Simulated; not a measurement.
# MoTe₂: electron bands, by element

Two layers of MoTe₂; a = 3.518 Å in the plane. Calculated with the PBE functional and spin–orbit coupling (a plane-wave cutoff of 650 eV and 12 × 12 × 1 k-points). The size of the dots shows how much of each state lies on each element, as shares of the weight projected on atoms.

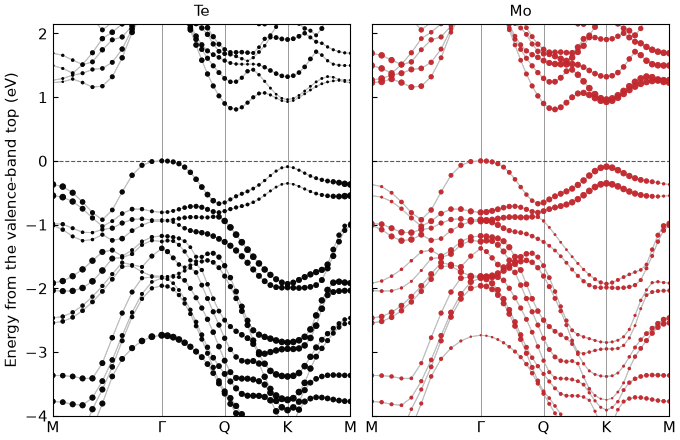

At the valence-band top, at Γ, 53 % of the weight lies on Mo and 47 % on Te. At the conduction-band bottom, between Q and K (about 18 % of the way from Q), 65 % of the weight lies on Mo and 35 % on Te. Along this path the valence-band top lies at Γ and the conduction-band bottom between Q and K (about 18 % of the way from Q). The gap between them is 0.81 eV and indirect; the smallest vertical gap is 1.02 eV, at K. Gaps from PBE tend to fall short of measured ones, often by a third or more.

Run time: 3.8 min on 4 threads of AMD EPYC 7R13 (Zen 3), shared host (SCF, fields at the nuclei and bands, PBE+D3(BJ), spin-orbit, Te2Mo, 6 atoms, k-mesh 12×12×1, cutoff 650 eV).
